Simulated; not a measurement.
# Electron–phonon coupling of ZrN on finer and finer meshes

ZrN (space group Fm3̄m, No. 225), a = 4.595 Å. Computed with PBE. λ is the coupling constant of electrons and phonons, and the mesh of the coupling is the one on which the scattering of electrons was summed.

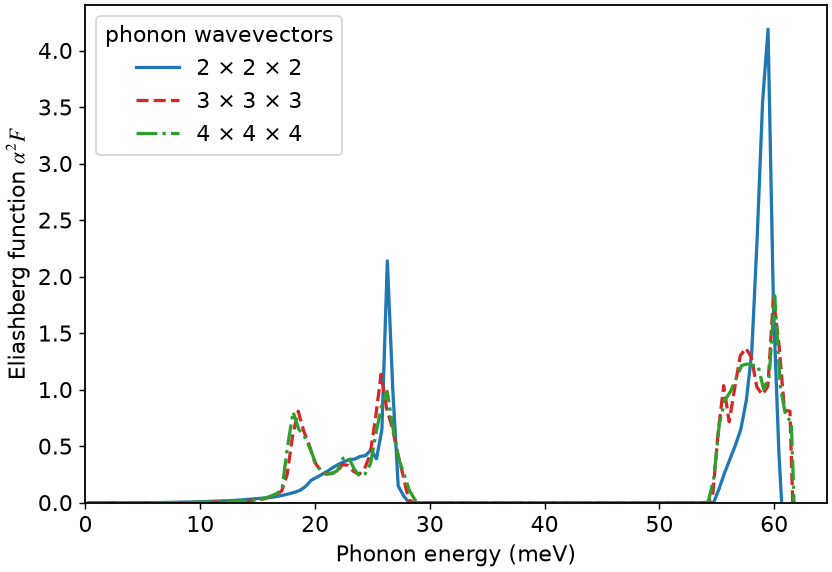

| phonon wavevectors | k-points | mesh of the coupling | λ | resistivity at 300 K (μΩ cm) |
| --- | --- | --- | --- | --- |
| 2 × 2 × 2 | 6 × 6 × 6 | 12 × 12 × 12 | 0.654 | 11.7 |
| 3 × 3 × 3 | 9 × 9 × 9 | 12 × 12 × 12 | 0.722 | 14.2 |
| 4 × 4 × 4 | 20 × 20 × 20 | 28 × 28 × 28 | 0.735 | 13.6 |

From the coarsest to the finest set of meshes λ goes from 0.654 to 0.735; the last step changes it by 1.8 %. The table tells which of the meshes change from run to run. How far the last value still is from that of endlessly fine meshes can't be read off these runs.

Run times and hardware (DFPT phonons and electron-phonon coupling, PBE, ZrN, 2 atoms, cutoff 420 eV), all on 8 threads of Arm Neoverse V1, shared host:

| k-mesh | q-mesh | dense mesh | wall time |
| --- | --- | --- | --- |
| 6×6×6 | 2×2×2 | 12×12×12 | 11 s |
| 9×9×9 | 3×3×3 | 12×12×12 | 54 s |
| 20×20×20 | 4×4×4 | 28×28×28 | 8.3 min |
